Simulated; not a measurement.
## From LDA to G0W0: ZnGeN2 (Pna2_1)

How far does one-shot GW move the LDA gap of ZnGeN2 (Pna2_1)?

Main program and level: unnamed code; LDA, then G0W0 on it, plane waves, PAW.

**1. Set-up**

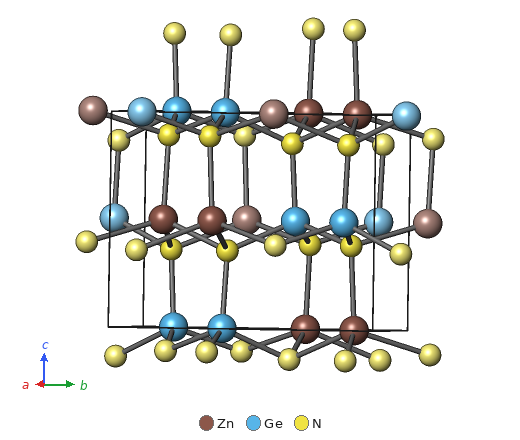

Start, viewed slightly off an axis; zinc brown, germanium blue, nitrogen yellow. Some periodic images of atoms are drawn too.

Coordinates:

```xyz
16
Lattice="5.4540 0.0000 0.0000 0.0000 6.4410 0.0000 0.0000 0.0000 5.1940" Properties=species:S:1:pos:R:3 pbc="T T T"
Zn    0.4600    4.0248   -0.0027
Zn    4.9940    2.4162    2.5943
Zn    2.2670    0.8043    2.5943
Zn    3.1870    5.6367   -0.0027
Ge    0.4205    0.8079   -0.0011
Ge    5.0335    5.6331    2.5959
Ge    2.3065    4.0284    2.5959
Ge    3.1475    2.4126   -0.0011
N     0.3640    0.7147    1.8685
N     5.0900    5.7263    4.4655
N     2.3630    3.9352    4.4655
N     3.0910    2.5058    1.8685
N     0.5278    4.1182    2.0309
N     4.9262    2.3228    4.6279
N     2.1992    0.8977    4.6279
N     3.2548    5.5433    2.0309
```

Geometry: measured cell, ions relaxed with LDA. The runs that relaxed it are not among those shown.

The logs state that the PAW files were generated under PBE.

**2. Bands along the symmetry lines**

Levels along a band path and on the mesh show where this functional puts the band edges.

This step: DFT, LDA, plane waves, PAW; PAW set soft_1.

File input.yaml:

```yaml
crystal:
  lattice:
    - [5.454, 0.0, 0.0]
    - [0.0, 6.441, 0.0]
    - [0.0, 0.0, 5.194]
  atoms:
    - { symbol: Zn, position: [0.0843486068, 0.6248769667, -0.0005275035] }
    - { symbol: Zn, position: [0.9156513932, 0.3751230333, 0.4994724965] }
    - { symbol: Zn, position: [0.4156513932, 0.1248769667, 0.4994724965] }
    - { symbol: Zn, position: [0.5843486068, 0.8751230333, -0.0005275035] }
    - { symbol: Ge, position: [0.0770975227, 0.1254331051, -0.0002109322] }
    - { symbol: Ge, position: [0.9229024773, 0.8745668949, 0.4997890678] }
    - { symbol: Ge, position: [0.4229024773, 0.6254331051, 0.4997890678] }
    - { symbol: Ge, position: [0.5770975227, 0.3745668949, -0.0002109322] }
    - { symbol: "N", position: [0.0667369332, 0.1109544762, 0.3597355491] }
    - { symbol: "N", position: [0.9332630668, 0.8890455238, 0.8597355491] }
    - { symbol: "N", position: [0.4332630668, 0.6109544762, 0.8597355491] }
    - { symbol: "N", position: [0.5667369332, 0.3890455238, 0.3597355491] }
    - { symbol: "N", position: [0.0967660613, 0.6393794508, 0.3910028866] }
    - { symbol: "N", position: [0.9032339387, 0.3606205492, 0.8910028866] }
    - { symbol: "N", position: [0.4032339387, 0.1393794508, 0.8910028866] }
    - { symbol: "N", position: [0.5967660613, 0.8606205492, 0.3910028866] }
kpoints:
  mp_grid: { grid: [4, 4, 4] }
  band_path:
    path:
      - [[0.0, 0.0, 0.0], [0.5, 0.0, 0.0], [0.5, 0.5, 0.0], [0.0, 0.5, 0.0], [0.0, 0.0, 0.0], [0.0, 0.0, 0.5], [0.5, 0.0, 0.5], [0.5, 0.5, 0.5], [0.0, 0.5, 0.5], [0.0, 0.0, 0.5]]
      - [[0.5, 0.0, 0.0], [0.5, 0.0, 0.5]]
      - [[0.0, 0.5, 0.0], [0.0, 0.5, 0.5]]
      - [[0.5, 0.5, 0.0], [0.5, 0.5, 0.5]]
    npoints: 10
hamiltonian:
  xc: lda
  pseudopotentials: { kind: paw, paw: { folder: soft_1 }, xc_functional: pbe }
scf:
  occupations: { method: fermi_dirac, width: 0.02 }
  n_extra_bands: 9
output:
  eigenvalues: true
  write_density: true
  write_potential: true
  elf: true
  volumetric_format: npy
```

On the command line:

```sh
> dft run input.yaml --threads 3 --pin off --max-ram 92160MiB --backend cuda --events-out ev --progress --plain --runs-dir out --devices 1 --max-vram 13GiB
```

Numbers of over 12 decimals in the logs are rounded to 6 here.

The program printed:

```text
scf.n_extra_bands = 9 over 72 filled bands (N_el = 144.0): the run solves 81 bands
GPUs: using 1 of 1 available (devices: 1).
Engine: dft, x86_64-unknown-linux-gnu
Pseudopotentials: kind: paw
Pseudopotential: Zn, paw, valence charge 12, recommended cutoff 420 eV (normal), soft_1/Zn.paw
Pseudopotential: Ge, paw, valence charge 14, recommended cutoff 420 eV (normal), soft_1/Ge.paw
Pseudopotential: N, paw, valence charge 5, recommended cutoff 420 eV (normal), soft_1/N.paw
Functional definition: SPW92
  exchange = slater_x
  correlation = pw_c
device memory: the entry about to start is reckoned to put 5.6 GiB on a device that reports 31.5 GiB free (of which the cap on the GPU budget leaves the run 13.0 GiB)
GPU FFT provider: cuFFT
GPU libraries: cuBLAS 13.8.2, cuFFT 12.4.0, cuSOLVER 12.3.4
Crystal: 16 atoms, lattice volume = 182.461 Å³
Basis set: ecut = 420 eV, 3603 PW (Γ)
Bands: 81, of which v1, the nominal top of the filled ones, is band 72 counted from 1 (71 counted from 0)
Symmetry: 4 space group operations
Space group: Pna21 (ITA 33), of the structure as read, at distance tolerance 5.7e-5 Å
k-points: 27 of 64 (time reversal used)
Non-local potential: Zn, projectors of the file, l = 0: 2, l = 1: 2, l = 2: 3, l = 3: 1
Non-local potential: Ge, projectors of the file, l = 0: 2, l = 1: 2, l = 2: 3, l = 3: 1
Non-local potential: N, projectors of the file, l = 0: 2, l = 1: 2, l = 2: 1
PAW form: soft (Blöchl's): semilocal exchange-correlation on the pseudo side does not see the compensation charge
PAW frozen core: Zn, regenerated for the run's functional, and the local potential with it (the file was generated under x = pbe(κ = 0.804, μ = 0.219515), c = pbe(β = 0.066725))
PAW frozen core: Ge, regenerated for the run's functional, and the local potential with it (the file was generated under x = pbe(κ = 0.804, μ = 0.219515), c = pbe(β = 0.066725))
PAW frozen core: N, regenerated for the run's functional, and the local potential with it (the file was generated under x = pbe(κ = 0.804, μ = 0.219515), c = pbe(β = 0.066725))
PAW one-centre angular grid: Zn, 590 points (default); XC on 64 Gauss nodes
PAW one-centre angular grid: Ge, 590 points (default); XC on 64 Gauss nodes
PAW one-centre angular grid: N, 110 points (default); XC on 64 Gauss nodes
Initial density: superposition of atomic densities (chi_scale 0.1, normalization cell, long waves kept (reshape's long-wave potential 0.03 eV rms))
Initial wavefunctions: pseudopotential atomic-orbital guess
GPU buffer pool allocated for 64800 grid points (all kernels)
GPU transforms: local potential and band sums: pruned to the plane-wave sphere, on 40×45×36
Functional: x = slater, c = lda
SCF iter   1: F=—  HF=-32848.920005 eV  |F-HF|=—  |Δ(HF+E_count)|=         —  Δρ=9.71e-2  dr2=1.64e1  ethr=3.10e-3  ⟨swp⟩=6.4  Hψ=9074  notcnv=0
preconditioner: auto → Resta (q_TF=auto, 2.623 Å⁻¹)  ε∞=5.0  [insulator: Δε(μ)=2.630 eV  Ē_g=16.478 eV  σ=0.020 eV  W_gap=1.00  n_scr=60 (ndim 8)  ℏωp=33.0 eV  f_vac=0.000  D(μ)=0.00/eV (n_scr^D=0)  ε∞_Penn≈5.0]
SCF iter   2: F=—  HF=-32844.524609 eV  |F-HF|=—  |Δ(HF+E_count)|=    4.40e0  Δρ=3.59e-2  dr2=1.46e0  ethr=3.10e-3  ⟨swp⟩=3.0  Hψ=4324  notcnv=0  defer=61
SCF iter   3: F=—  HF=-32844.140195 eV  |F-HF|=—  |Δ(HF+E_count)|=   3.84e-1  Δρ=1.83e-2  dr2=4.42e-1  ethr=1.01e-3  ⟨swp⟩=2.0  Hψ=3694  notcnv=0  defer=61
SCF iter   4: F=—  HF=-32844.069818 eV  |F-HF|=—  |Δ(HF+E_count)|=   7.04e-2  Δρ=1.09e-2  dr2=1.12e-1  ethr=3.07e-4  ⟨swp⟩=3.0  Hψ=3560  notcnv=0  defer=61
SCF iter   5: F=—  HF=-32844.036420 eV  |F-HF|=—  |Δ(HF+E_count)|=   3.34e-2  Δρ=2.54e-3  dr2=7.77e-3  ethr=7.80e-5  ⟨swp⟩=2.1  Hψ=3893  notcnv=0  defer=59
SCF iter   6: F=—  HF=-32844.037474 eV  |F-HF|=—  |Δ(HF+E_count)|=   1.05e-3  Δρ=7.57e-4  dr2=6.09e-4  ethr=5.40e-6  ⟨swp⟩=2.0  Hψ=4256  notcnv=0  defer=59
SCF iter   7: F=—  HF=-32844.036928 eV  |F-HF|=—  |Δ(HF+E_count)|=   5.46e-4  Δρ=2.94e-4  dr2=9.74e-5  ethr=4.23e-7  ⟨swp⟩=2.0  Hψ=4072  notcnv=0  defer=59
SCF iter   8: F=—  HF=-32844.037009 eV  |F-HF|=—  |Δ(HF+E_count)|=   8.14e-5  Δρ=8.36e-5  dr2=9.79e-6  ethr=6.76e-8  ⟨swp⟩=2.0  Hψ=3815  notcnv=0  defer=59
SCF iter   9: F=—  HF=-32844.037009 eV  |F-HF|=—  |Δ(HF+E_count)|=   2.87e-7  Δρ=2.29e-5  dr2=5.16e-7  ethr=6.80e-9  ⟨swp⟩=2.0  Hψ=3254  notcnv=0  defer=59
SCF iter  10: F=—  HF=-32844.037009 eV  |F-HF|=—  |Δ(HF+E_count)|=   2.12e-7  Δρ=9.64e-6  dr2=1.73e-7  ethr=6.94e-11  ⟨swp⟩=11.0  Hψ=7293  notcnv=0
SCF iter  11: F=-32844.037009 eV  HF=-32844.037009 eV  |F-HF|=1.79e-8  |Δ(HF+E_count)|=   3.24e-8  Δρ=3.74e-6  dr2=2.60e-8  ethr=6.94e-11  ⟨swp⟩=3.0  Hψ=4801  notcnv=0
SCF 1 converged in 11 iterations: F = -32844.037009 eV  dr2 = 2.60e-8
  greatest PAW one-centre occupation: 0.999 electrons in one spin orbital (limit 2), on the Ge atom at site 6 (counted from 0), in its partial waves of l = 2
device memory: the entry about to start is reckoned to put 4.7 GiB on a device that reports 25.7 GiB free (of which the cap on the GPU budget leaves the run 13.0 GiB)
NSCF: frozen V_eff on 124 k-points
SCF converged after 11 iterations
Free energy (F): -32844.037009 eV
Harris-Foulkes:  -32844.037009 eV  (|F-HF|=1.79e-8)
Internal energy: -32844.037009 eV  (E = F + TS)
E sigma→0 (E₀):  -32844.037009 eV
Fermi energy:    10.254190 eV
--- Per-component energies (eV) ---
  E_band       = -220.251026
  E_kinetic    = 1990.437432
  E_local      = -16624.273608  (includes V_loc(G=0)·N_el)
  E_nonlocal   = 4491.625014
  E_hartree    = 7034.983889
  E_xc         = -1062.738506
  E_vxc        = -1063.733241  (∫ρ·V_xc dr)
  E_paw        = -16015.334707  (= ΣΔE_a)
  E_vpaw       = -3084.281183  (= ΣTr[D̂ρ^β])
  E_aug_tail   = 0.005716  (compensation charges beyond the density's cutoff)
  E_ewald      = -12673.244471
  E_core_change = 14.502232  (= ΣΔE_core)
  E_smearing   = -0.000000  (= −TS)
  E_closure    = -0.000000  (closes the sum)
  Σ components = -32844.037009   (vs F -32844.037009, Δ=0.00e0)
--- Band table (eV; the first three rows and the last of 27) ---
  k-point 0: bands = [... 68 lower, 8.8104, 9.2400, 9.2648, 9.3348, 11.1726, 13.4376, 14.2075, 14.4778, ... 5 higher]
  k-point 1: bands = [... 68 lower, 8.7909, 8.8226, 9.1211, 9.2110, 12.2863, 13.3613, 13.4595, 14.1900, ... 5 higher]
  k-point 2: bands = [... 68 lower, 8.8832, 8.8832, 8.9618, 8.9618, 13.2543, 13.2543, 13.5624, 13.5624, ... 5 higher]
  k-point 26: bands = [... 68 lower, 8.3364, 8.3364, 8.4954, 8.4954, 14.0925, 14.0925, 14.3600, 14.3600, ... 5 higher]
```

The job ended after 19 s (1 × NVIDIA H100 80GB HBM3 (shared by 6 runs) with 3 threads of AMD EPYC 7R13 (Zen 3), shared host; peak memory 1.1 GiB; 39 s of CPU time).

In the SCF lines HF is the Harris–Foulkes energy and dr2 the Hartree energy of the density residual, in eV; the loop may stop once dr2 is under the threshold and the program's other checks hold. Hψ counts applications of the Hamiltonian.

Numbers from this step:

```yaml
filled_bands: 72
gap: 1.838 eV
valence_top_at: Γ
conduction_bottom_at: Γ
least_direct_gap: 1.838 eV
```

Over mesh and path the gap is 1.838 eV, direct, at k = Γ.

The electronic bands at the labelled points (eV, zero at the top of the highest nominally filled band):

| point | band 69 | band 70 | band 71 | band 72 | band 73 | band 74 | band 75 | band 76 |
| --- | --- | --- | --- | --- | --- | --- | --- | --- |
| Γ | -0.52 | -0.09 | -0.07 | 0.00 | 1.84 | 4.10 | 4.87 | 5.14 |
| X | -0.56 | -0.56 | -0.29 | -0.29 | 4.06 | 4.06 | 4.66 | 4.66 |
| S | -0.75 | -0.75 | -0.73 | -0.73 | 4.68 | 4.68 | 5.10 | 5.10 |
| Y | -0.64 | -0.64 | -0.41 | -0.41 | 3.82 | 3.82 | 5.08 | 5.08 |
| Γ | -0.52 | -0.09 | -0.07 | 0.00 | 1.84 | 4.10 | 4.87 | 5.14 |
| Z | -0.45 | -0.45 | -0.37 | -0.37 | 3.92 | 3.92 | 4.23 | 4.23 |
| U | -0.77 | -0.77 | -0.77 | -0.77 | 4.20 | 4.20 | 4.20 | 4.20 |
| R | -1.00 | -1.00 | -0.84 | -0.84 | 4.76 | 4.76 | 5.03 | 5.03 |
| T | -0.94 | -0.94 | -0.52 | -0.52 | 4.75 | 4.75 | 5.16 | 5.16 |
| Z | -0.45 | -0.45 | -0.37 | -0.37 | 3.92 | 3.92 | 4.23 | 4.23 |
| jump to X | -0.56 | -0.56 | -0.29 | -0.29 | 4.06 | 4.06 | 4.66 | 4.66 |
| U | -0.77 | -0.77 | -0.77 | -0.77 | 4.20 | 4.20 | 4.20 | 4.20 |
| jump to Y | -0.64 | -0.64 | -0.41 | -0.41 | 3.82 | 3.82 | 5.08 | 5.08 |
| T | -0.94 | -0.94 | -0.52 | -0.52 | 4.75 | 4.75 | 5.16 | 5.16 |
| jump to S | -0.75 | -0.75 | -0.73 | -0.73 | 4.68 | 4.68 | 5.10 | 5.10 |
| R | -1.00 | -1.00 | -0.84 | -0.84 | 4.76 | 4.76 | 5.03 | 5.03 |

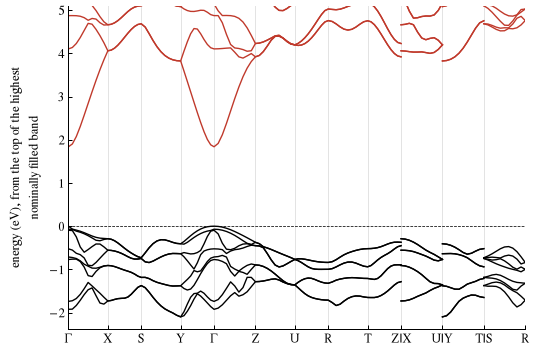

Electronic bands along the path; lines of filled and empty bands in two colours.

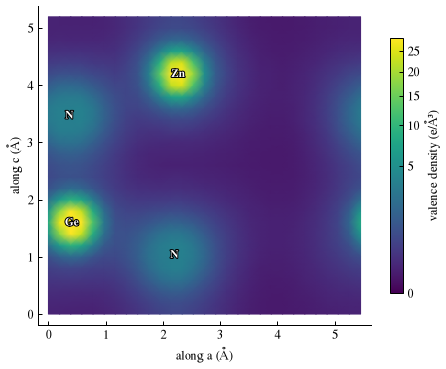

Valence density in the ac plane at fractional y = 0.111, with atoms of Zn and Ge and N within 0.2 Å of it. It is the smooth field of the valence electrons, not physical close to the nuclei. The map starts off the cell's origin, so that atoms lie inside it. The colour scale is stretched toward low values.

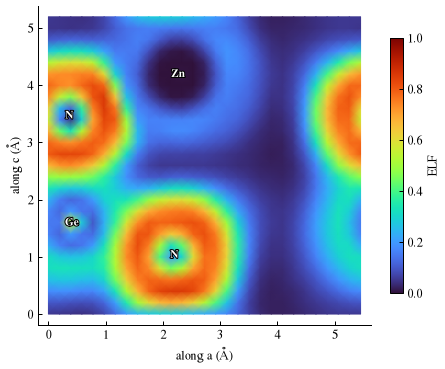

ELF in the ac plane at fractional y = 0.111, with atoms of Zn and Ge and N within 0.2 Å of it. It is the smooth field of the valence electrons, not physical close to the nuclei. The map starts off the cell's origin, so that atoms lie inside it.

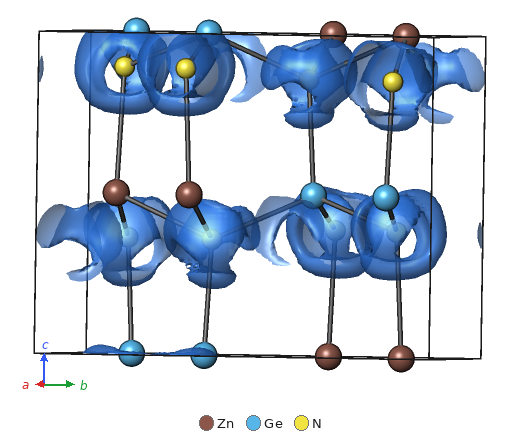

Surface of ELF = 0.79.

[end of part 1 of 3]

[Paths, hosts, dates, memory and timing lines, banners, echoed tables and standing remarks are left out of the program output.]

[Logs are printed without paths, hosts, clocks, repeated set-up lines and the standing remarks that a program may print on its own settings, such as how far it seeks lower states.]

[Runs of the session that timed out or met a known fault of the program may be left out.]

[Cells called generated may have been cut or substituted from an entry of the Crystallography Open Database or the Materials Project.]

[Hosts, paths, dates, database ids (printed as entryN), source tags and the programs' standing remarks are cut or masked in the printed files.]

[Where an RPA ε∞ is given, it is that of the G0W0 mesh and is not shown converged in it. Names of k-points follow the symmetry that the program found, which can be lower than the space group named. Band edges on a path are those of the sampled points; other points can move an edge, and change direct to indirect where valleys lie close.]

[Hybrid gaps are those of their k-mesh and are not shown converged in it.]
